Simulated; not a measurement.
# Charge state −1 of Al_C-Si_C in C (Fd-3m), part 2 of 2

Wanted: the geometry of Al_C-Si_C at charge −1 in C (Fd-3m), and the states that it brings. We take a cell of 128 host atoms with 2 C taken out and 1 Al and 1 Si put in.

Plane-wave PAW DFT, PBEsol; relaxation and single points of a defect supercell at fixed charge in a uniform background.

So far: The starting structure; Geometry, PBEsol.

## Step 3: Levels and charges at this geometry

Level of this step: plane-wave PAW DFT, PBEsol; single point of a charged defect supercell on the structure relaxed with PBEsol; PAW set soft_1.

Defect states can disperse in a cell of this size, so the energy is taken again at a 2×2×2 shifted mesh, on the relaxed structure. This run also reports how far each state near the gap is spread.

The sampling is now a 2×2×2 shifted mesh.

Contents of qm1.point/input.yaml:

```yaml
crystal:
  checkpoint: "../qm1.relax.run"
  host: checkpoint
total_charge: -1
basis:
  ecutwfc: 420
  xc_grid: 2
hamiltonian:
  xc: pbesol
  pseudopotentials: { kind: paw, paw: { folder: soft_1 }, xc_functional: pbe }
kpoints:
  mp_grid: { grid: [2, 2, 2], shift: [0.5, 0.5, 0.5] }
scf:
  occupations: { method: fermi_dirac, width: 0.01 }
  max_iter: 60
output:
  forces: true
  eigenvalues: true
  charged_corrections:
    epsilon: 5.87
    static_epsilon: 5.87
    defect_position: [0.40625, 0.53125, 0.53125]
  eigenstates: { localisation: true }
  populations: true
  band_densities: [{ bands: [v1, v1] }, { bands: [c1, c1] }]
  write_density: true
  write_potential: true
  volumetric_format: npy
checkpoint:
  read: "../qm1.relax.run"
  write: "../qm1.point.run"
  compress: false
  write_wavefunctions: false
  write_every: 100000
```

The run is started by

```sh
$ dft run input.yaml --threads 4 --pin off --max-ram 7536MiB --backend cpu --events-out ev --progress --plain --runs-dir out
```

Numbers of over 12 decimals in the logs are rounded to 6 here.

The log of the run:

```text
[...]
crystal.checkpoint: the structure is that of <dir>, a `relax` run, at its step 8: its result, under pbesol at a charge of -1 e; 128 atoms read, 0 with a starting moment; crystal.structure_sha256 for this input is
[...]
Crystal: 128 atoms, lattice volume = 718.100 Å³
Basis set: ecut = 420 eV, 14163 PW (Γ), exchange–correlation on 144×144×144 points (8 copies of the dense FFT grid, shifted against one another)
Bands: 384, of which v1, the nominal top of the filled ones, is band 256 counted from 1 (255 counted from 0)
Symmetry: 1 space group operations
[...]
k-points: 4 of 8 (time reversal used)
[...]
SCF iter   6: F=-32196.140886 eV  HF=-32196.140886 eV  |F-HF|=8.67e-9  |Δ(HF+E_count)|=   1.15e-8  Δρ=2.02e-6  dr2=2.05e-8  ethr=1.95e-11  ⟨swp⟩=14.5  Hψ=10073  notcnv=0
SCF 1 converged in 6 iterations: F = -32196.140886 eV  dr2 = 2.05e-8
[...]
SCF converged after 6 iterations
Free energy (F): -32196.140886 eV
[...]
Internal energy: -32196.140886 eV  (E = F + TS)
E sigma→0 (E₀):  -32196.140886 eV
Fermi energy:    17.002630 eV
[...]
--- Forces (eV/Å), atoms counted from 1 ---
  atom   1  C      0.03177180     0.03607113     0.03639506
  atom   2  C     -0.03629507    -0.03351244    -0.03463765
  [... 45 atoms left out ...]
  atom  48  C     -0.05742426    -0.04474328    -0.00092978
  [... 4 atoms left out ...]
  atom  53  C      0.06056833     0.04152961     0.04041362
  atom  54  Si    -0.05305178    -0.06102701    -0.06291901
  atom  55  C     -0.00341883     0.07576033     0.05566217
  atom  56  C     -0.05828358    -0.01968493    -0.03397719
  [... 4 atoms left out ...]
  atom  61  C     -0.00436796     0.05637359     0.07967054
  [... 16 atoms left out ...]
  atom  78  C      0.04791695    -0.12972984     0.00859783
  [... 5 atoms left out ...]
  atom  84  C      0.04492218     0.00621283    -0.13113255
  atom  85  Al     0.04300469     0.11497203     0.11651947
  atom  86  C     -0.10268765    -0.09773812    -0.10255382
  [... 42 atoms left out ...]
  max |Σ_I F_I| component: 7.28e-5 eV/Å
--- Charged-cell corrections in eV (Makov–Payne, q = -1.000 e, ε = 5.870) ---
[...]
E_corr1          = +0.395605  (monopole, q²α_M/2εL)
[...]
--- Band table (eV) ---
[...]
[... further k-points left out ...]
--- Löwdin populations: 128 sites ---
  site symbol       q [e]
     0      C      3.9926
     1      C      3.9927
  [... 45 atoms left out ...]
    47      C      3.9818
  [... 4 atoms left out ...]
    52      C      4.2528
    53     Si      3.3648
    54      C      4.2538
    55      C      3.9820
  [... 4 atoms left out ...]
    60      C      4.2538
  [... 16 atoms left out ...]
    77      C      4.3788
  [... 5 atoms left out ...]
    83      C      4.3788
    84     Al      2.0884
    85      C      4.3758
  [... 42 atoms left out ...]
  spilling = 0.003421 (of n_electrons = 512.000000)
--- Band densities, each state counted as filled ---
  window                                       electrons  max residual (eV)  cut levels
  bands: [v1, v1]                               2.000000             2.6e-9           0
  bands: [c1, c1]                               2.000000             6.4e-5           0
```

It took 1.8 min on 4 threads of Arm Neoverse V2, shared host; peak memory 4.8 GiB; 6.9 min of CPU time.

The column dr2 measures how far the density is from self-consistency, as an energy; F and HF (Harris–Foulkes) agree once it is small.

Under PBEsol at a 2×2×2 shifted mesh the largest force component on this structure is 0.13 eV/Å, so it isn't at rest in these settings.

From eigenstates.tsv, first k-point; energies on the run's zero. The participation number counts the atoms that a state is spread over, of 128; bands count from 0.

```csv
spin,band,energy (eV),occupation,participation,largest share on,share
both,250,12.898,2.00,62.4,C53,0.07
both,251,13.203,2.00,82.6,C78,0.04
both,252,13.290,2.00,121.1,C56,0.01
both,253,14.130,2.00,12.2,C86,0.25
both,254,14.428,2.00,14.9,C78,0.16
both,255,16.073,2.00,7.8,Si54,0.29
both,256,18.076,0.00,100.1,C109,0.02
both,257,18.141,0.00,116.6,C14,0.01
both,258,18.156,0.00,115.7,C21,0.01
both,259,18.174,0.00,116.5,C118,0.02
both,260,18.196,0.00,119.9,C43,0.01
```

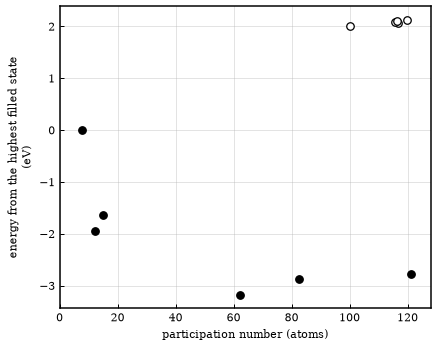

States next to the filling edge at the first k-point: energy against spread. Filled marks are occupied, open marks empty.

Under PBEsol at the first k-point of a 2×2×2 shifted mesh, the highest filled state is spread over 8 of 128 atoms, and the lowest empty one, 2.00 eV above it, is spread over 100 of 128 atoms.

Valence electrons by atom (Löwdin), nearest atoms first, with the excess over far atoms of the same element, which can also hold differences between inequivalent host sites (the log counts sites from 0):

```csv
atom,distance from the centre (Å),electrons,excess
Si54,0.84,3.365,-
Al85,1.17,2.088,-
C55,2.13,4.254,0.262
C53,2.13,4.253,0.261
C61,2.13,4.254,0.262
C86,2.20,4.376,0.384
C78,2.21,4.379,0.387
C84,2.21,4.379,0.387
```

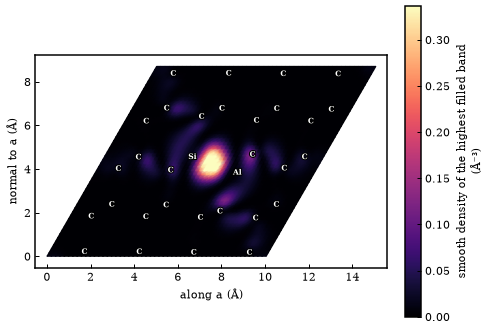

Smooth density of the highest filled band in the ac plane at fractional y = 0.531, through the centre, with atoms of C and Si and Al within 0.45 Å of it.

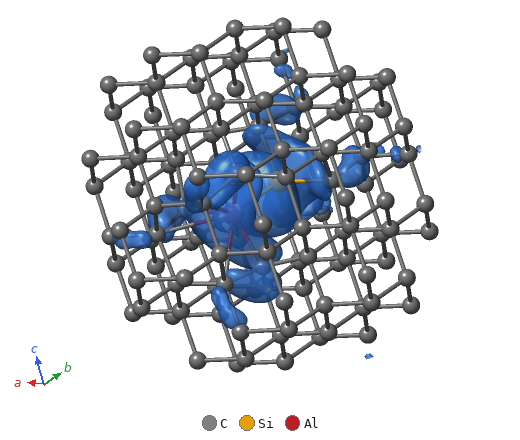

Surface of smooth density of the highest filled band = 0.018 Å⁻³, which holds about 70 % of the integral of its size. Atoms within 5.5 Å of the centre are drawn.

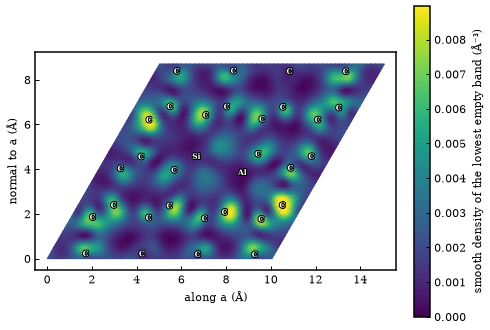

Smooth density of the lowest empty band in the ac plane at fractional y = 0.531, through the centre, with atoms of C and Si and Al within 0.45 Å of it.

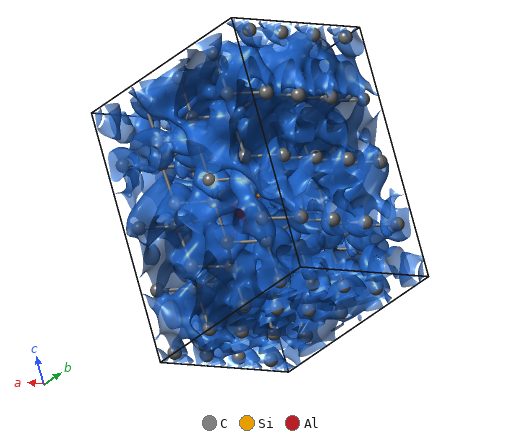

Surface of smooth density of the lowest empty band = 0.0026 Å⁻³, which holds about 70 % of the integral of its size. Bonds to atoms that aren't drawn are left out.

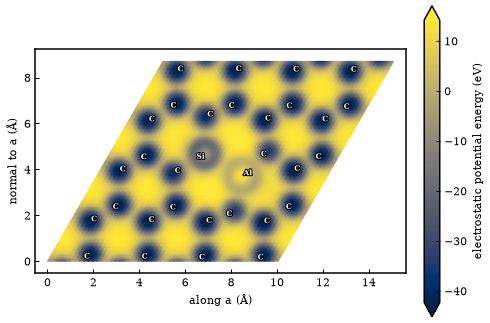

Electrostatic potential energy in the ac plane at fractional y = 0.531, through the centre, with atoms of C and Si and Al within 0.45 Å of it. With pseudopotentials it is smooth inside the atoms' cores, unlike the true potential.

From the caveats of place-levels on the PBEsol run of this state at a 2×2×2 shifted mesh, each cut to its opening words:

- charge −1: it parts from the run at its places by a charge that spreads by about 1.5 Å along one vector (1.4 Å or more is wide), by its potential at epsilon 5.87, taken [...]

## Step 4: Summary of results

```
charge                                                                 : −1
total moment                                                           : none, the run has no spin polarisation
energy gained in the first finished relaxation of this state as set up : 21.12 eV, from the randomly displaced start
largest displacement from the ideal sites                              : 0.40 Å
atoms nearest to the centre                                            : Si 0.84, Al 1.17, C 2.13, C 2.13, C 2.13, C 2.20, C 2.21, C 2.21 Å
highest filled state at the first k-point                              : spread over 8 of 128 atoms
lowest empty state at the first k-point                                : 2.00 eV above it, spread over 100 of 128 atoms
```

What this shows: At charge −1 the cell relaxes by 21.12 eV from its start (a figure that depends in part on that start) in its first finished relaxation; after the last one (PBEsol) atoms stand up to 0.40 Å from the ideal sites; at the first k-point the highest filled state is spread over 8 of 128 atoms and the lowest empty one lies 2.00 eV above it. place-levels (PBEsol) holds charge −1 at 0 μB, and puts (0/−1) at 2.71 eV above the valence top, with a gap of 4.02 eV. The energy fell by 21.124 eV from the randomly displaced start; against the sites as typed, Al85 ends farthest off, by 0.40 Å, once the mean shift is taken out. Against a neutral run at the same places, place-levels reads the difference in charge as wide (1.53 Å where it is widest against the cell, wide from 1.42 Å); the carrier so read can be that of either run. What this leaves open: PBEsol makes the gap too small and tends to spread out bound carriers; force components of up to 0.13 eV/Å remain in a run at the final settings.

[Logs are printed without paths, hosts, clocks, repeated set-up lines and the standing remarks that a program may print on its own settings, such as how far it seeks lower states.]

[Hosts, paths, dates, database ids (printed as entryN), source tags and the programs' standing remarks are cut or masked in the printed files.]

[A defect's name tells the site on which it was built; relaxed atoms can leave that site.]

[For some hosts the program warned that the k-mesh of the response run may be too coarse for force constants and the static dielectric constant; such warnings are not shown here.]
